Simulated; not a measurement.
# TiCo: which phonons feel the volume

TiCo (space group Pm3̄m, No. 221), with a = 2.985 Å. Phonons computed with PBE by linear response on a 4 × 4 × 4 mesh of wavevectors (a plane-wave cutoff of 420 eV and 16 × 16 × 16 k-points).

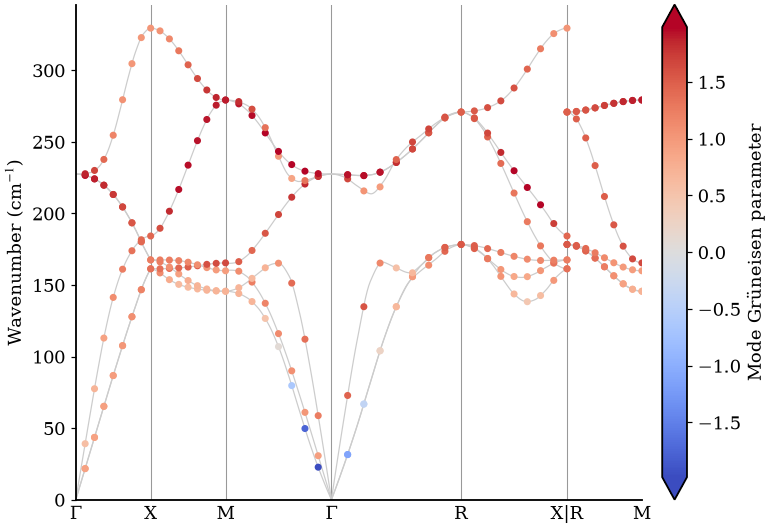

The Grüneisen parameter of a mode, −d ln ω / d ln V, tells how its frequency responds to a change of volume; here it comes from phonons at 98.5 and 101.5 % of the volume. Apart from Γ itself it runs on this path from −3.13 (between Γ and M, about 13 % of the way from Γ, 22.7 cm⁻¹) to 2.06 (between X and R, about 38 % of the way from X, 218 cm⁻¹).

The structure is taken as given: this run doesn't tell whether it is the form that the compound takes at room conditions. The run is spin-polarised and ferromagnetic; other magnetic orders weren't compared here.

Cost of the run (DFPT phonons, PBE, spin-polarised, TiCo, 2 atoms, k-mesh 16×16×16, cutoff 420 eV, q-mesh 4×4×4): 8.6 min of wall time on 8 threads of Arm Neoverse V1, shared host.
